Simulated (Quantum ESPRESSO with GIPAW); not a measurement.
# Y₂CN₂O₂: ⁸⁹Y shift tensor and powder pattern

Y₂CN₂O₂ (space group P6₃/mmc, No. 194). GIPAW with PBEsol, as programmed for Quantum ESPRESSO, gave the shielding tensors, after the atoms had been relaxed in the given cell. The plot shows what the Y site would give in a powder that doesn't spin, from the shielding tensor alone; couplings to other nuclei are left out, and 3.6 ppm of broadening is added. No reference line is used, so all values count from the isotropic shift.

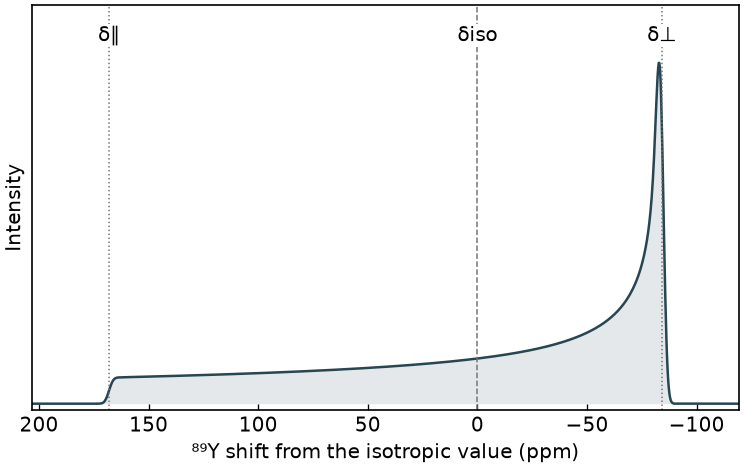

Each Y atom has four O and three N at 2.22 to 2.56 Å. Two of the three principal shifts coincide, so the pattern has one high edge at δ⊥ = −84.0 ppm, where the field lies across the unique axis, and runs out at δ∥ = 168.1 ppm, where it lies along it. Far more crystallites have the axis across the field than along it, which is why the edge at δ⊥ is the high one. The span is 252.1 ppm. Fast spinning at the magic angle would gather all this into one line at zero, the mean of the three. The structure is taken as given: this run doesn't tell whether it is the form that the compound takes at room conditions.

Unless a measurement is named, the values are calculated.

Wall times in the study that this comes from, which may hold more runs than are used here (PBEsol, Y2CN2O2, 14 atoms, k-mesh 6×6×2, cutoff 55 Ry), all on 4 MPI ranks of Intel Xeon Platinum 8488C (Sapphire Rapids), shared host:

| program | run | wall time |
| --- | --- | --- |
| Quantum ESPRESSO's pw.x | SCF | 98 s |
| Quantum ESPRESSO's gipaw.x | NMR shieldings | 16 min |

Each time is that of one step. Some steps read the files of earlier runs, which need not all be listed here.

[This study's Quantum ESPRESSO runs used a patched development version (8.0dev).]
